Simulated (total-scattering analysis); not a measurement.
# Rock-salt CsI on heating

512 atoms of rock-salt CsI were heated step by step at zero pressure. The method: classical molecular dynamics, Lennard-Jones and Coulomb ion parameters for SPC/E (Joung and Cheatham, J. Phys. Chem. B 112, 9020 (2008)), full charges. Each point is an average over 5.2 ps; the energy holds the mean potential energy and 3/2 kT of motion.

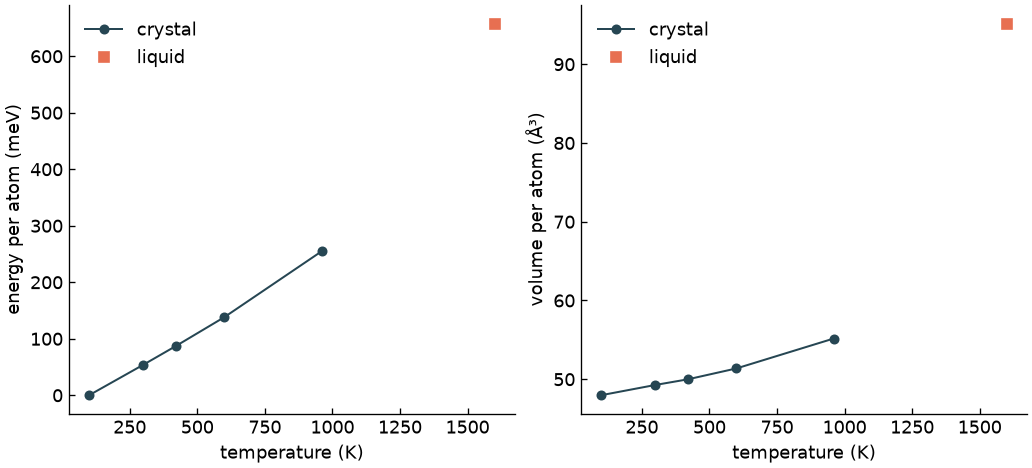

In the crystal the energy rises in a line that grows steeper with temperature. Up to 420 K its slope is 3.14 k per atom (k is Boltzmann's constant). Classical mechanics gives 3 k for atoms on harmonic springs, half in motion and half in the springs: the rule of Dulong and Petit. The small difference comes from forces that aren't quite harmonic. Quantum effects, which this run leaves out, would lower it at low temperature. The volume per atom grows with it. A straight line up to 420 K means a linear expansion coefficient of 43 × 10⁻⁶ per K (a third of the relative slope of the volume). That is this potential's value, not a measured one. The crystal still holds at 960 K, and the run at 1600 K is liquid. A periodic crystal has no surface where melting could begin and overheats, so these runs only say that the potential's melting point lies below 1600 K.

Values given without a source come from calculations.

Measured cost: 45 s on 1 thread of Arm Neoverse V2, shared host (LAMMPS, dynamics of 29500 steps in all, CsI, 512 atoms).
